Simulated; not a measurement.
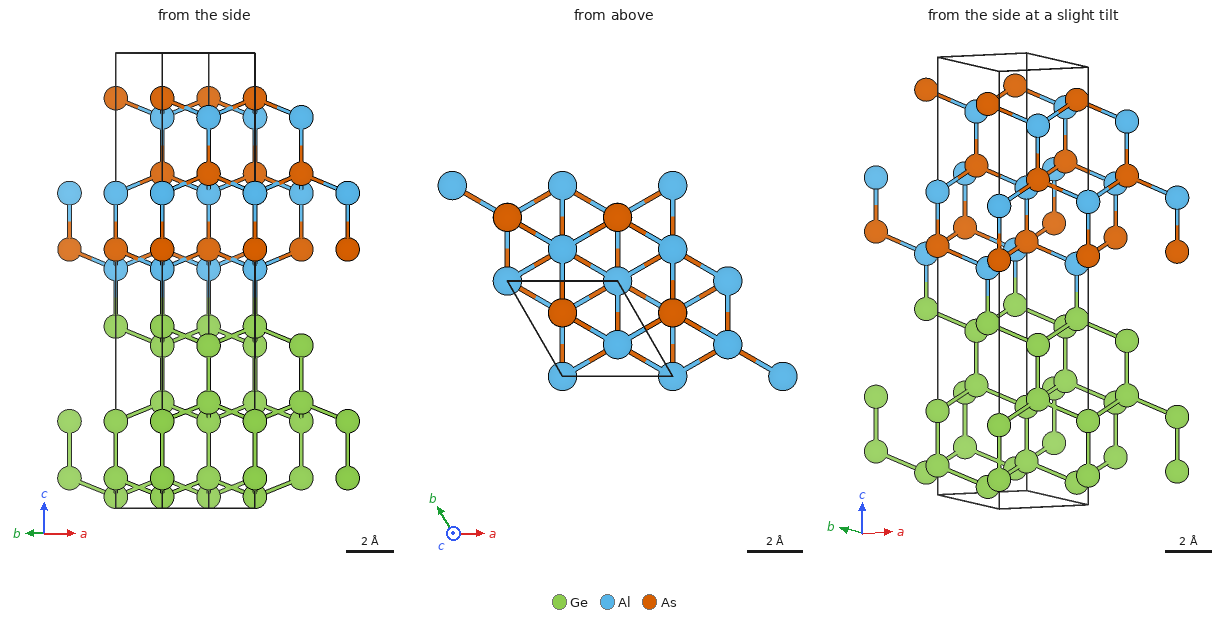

A ball-and-stick picture of a periodic stack of two materials, seen from the side, from above and from the side at a slight tilt; the box is the simulation cell in a reduced setting, and 2×2 cells are drawn in the plane (a layer on the cell's face shows at both ends).

Q: Identify both sides of the interface and their planes.

A: Ge (1 1 1) (Fd-3m, 6 atoms) and AlAs (1 1 1) (F-43m, 6 atoms).

Q: Give the in-plane cell and the period of the stack.

A: The in-plane vectors are 4.01 and 4.01 Å long, those of Ge, to which AlAs is strained; the stack repeats after 19.7 Å.

The atoms and the stacking vector were relaxed with DFT PBEsol, scalar-relativistic, plane waves, PAW, the in-plane cell held. The two parents, named as they started, are listed structures, not always the stable forms, and thin layers can change their stacking on relaxation.

The PBEsol cell relaxation behind this (12 atoms in its input) took 7.7 min of wall time on one thread (processor not recorded). The program was a development build.
